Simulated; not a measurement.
# WSF₄ (charge −1): single-point calculation

WSF₄, charge −1, multiplicity 2, computed with UKS B2PLYP (frozen core)/def2-TZVPD.

The geometry comes from this level: r2SCAN-D4/def2-SVPD.

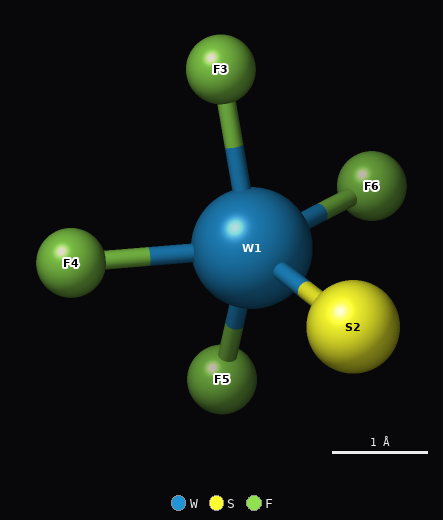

*The structure as given in the input (ball-and-stick view, seen at a tilt; atoms are numbered from 1 in the order of the input). Sticks mark near contacts.*

Bond lengths as drawn: F–W 1.93 Å and S–W 2.16 Å.

### Summary

| quantity | value |
| --- | --- |
| outcome | converged |
| total energy | −23530.8241 eV |
| mean-field energy | −23516.5387 eV |
| ⟨S²⟩ | 0.761 |
| SCF solution under orbital rotations | stable |
| hardware | 4 threads of Intel Xeon, 15 GiB of memory available, shared host |
| wall time | 7 s (CPU time 25 s) |
| peak memory | 0.95 GiB |

### Input file
```yaml
crystal:
  periodic: [false, false, false]
  atoms:
    - {symbol: W, position_ang: [0.000165, -0.000256, 0.071002]}
    - {symbol: S, position_ang: [0.005316, -0.008121, 2.229581]}
    - {symbol: F, position_ang: [1.819481, 0.013778, -0.579900]}
    - {symbol: F, position_ang: [-0.013040, 1.823340, -0.568032]}
    - {symbol: F, position_ang: [-1.822216, -0.009581, -0.571303]}
    - {symbol: F, position_ang: [0.010294, -1.819159, -0.581347]}
basis:
  gaussian: {orbitals: def2-TZVPD, initial_orbitals: start.molden}
total_charge: -1
magnetization: {spin_polarized: true, initial_magnetization: 1}
hamiltonian: {xc: {name: B2PLYP}}
scf: {omitted_lower_state_checks: [starts]}
```

Command:
```bash
dft run in.yaml --threads 4 --pin off --events-out ev --progress --plain --max-ram 4787MiB
```

### The program's output
```
Functional definition: B2PLYP
  name "B2PLYP"
  cite "Grimme, J. Chem. Phys. 124, 034108 (2006) doi:10.1063/1.2148954"
  cite "Becke, Phys. Rev. A 38, 3098 (1988) doi:10.1103/PhysRevA.38.3098"
  cite "Lee, Yang & Parr, Phys. Rev. B 37, 785 (1988) doi:10.1103/PhysRevB.37.785"
  parameter a = 0.53
  parameter c = 0.27
  exchange = (1 - a)*b88_x + a*exact_x
  correlation = (1 - c)*lyp_c + c*(mp2_os + mp2_ss)
these checks for a lower state are left out or cut short: starts
1681 factors; integrals over basis functions are off by at most 1.3e-3 eV
mean field evaluation 1: about -23516.0791 eV, gradient 9.2e0 eV
mean field evaluation 2: about -23516.3146 eV, gradient 3.8e-1 eV
mean field evaluation 4: about -23516.5384 eV, gradient 5.6e-3 eV
mean field evaluation 8: about -23516.5385 eV, gradient 8.9e-7 eV
mean field -23516.53845875 eV, -864.2168482768 hartree, gradient 2.6e-6 eV, S^2 0.760750; 0 other end points of the search recorded, 0 dependent functions left out
9 core orbitals not correlated: weight in the atoms' cores, before any rotation towards them, 1.000 or more for the frozen orbitals, at most 0.000 for the correlated occupied ones
reference -23516.53865321 eV, -864.2168554229 hartree; 25, 24 occupied and 215, 216 virtual orbitals, 1681 factors
second order -52.90913148 eV of doubles, -0.00000000 eV of singles
Total energy: -23530.82411870 eV, -864.7418365969 hartree
Checks for a lower state left out: starts
```
